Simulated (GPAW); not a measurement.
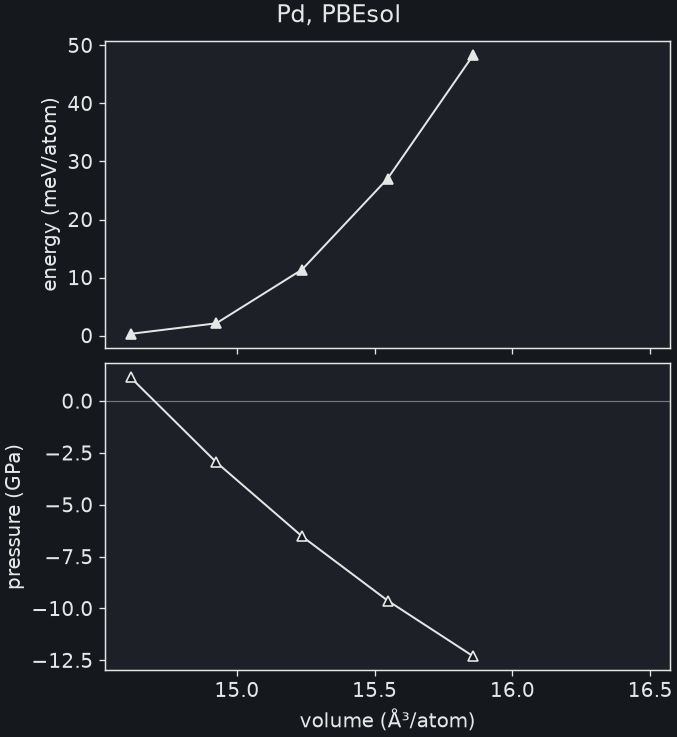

Plotted: energy and pressure against volume for Pd, space group Im-3m (No. 229).

Starting cell:
```
CELL_PARAMETERS angstrom
-1.57228 1.57228 1.57228
1.57228 -1.57228 1.57228
1.57228 1.57228 -1.57228
ATOMIC_POSITIONS crystal
Pd 0.00000 0.00000 0.00000
```

Computed with GPAW 26.7.0: PAW DFT in plane waves, on a grid or in atomic orbitals, no spin polarisation; energies at scaled volumes of the given cell, shape and fractions fixed, counted from the fit's minimum, third-order Birch-Murnaghan fit. Level: PBEsol.

- k mesh: 12×12×12
- occupations: Fermi–Dirac
- smearing width: 0.05 eV
- potentials: PAW data sets made by gpaw setup for the functional
- wave cutoff: 600 eV
- program settings: basis pw

The points at volume 16.17 Å³/atom and 16.48 Å³/atom are left out of the plot. What values does the calculation give there?

```json
{"volume (Å³/atom)": "16.17", "energy (meV/atom)": "75", "pressure (GPa)": "-14.64"}
{"volume (Å³/atom)": "16.48", "energy (meV/atom)": "105", "pressure (GPa)": "-16.66"}
```

Time and hardware: the PBEsol equation of state behind this needed 78 s (wall time) on one thread of Arm Neoverse V1. The host was shared, so the time is rough.
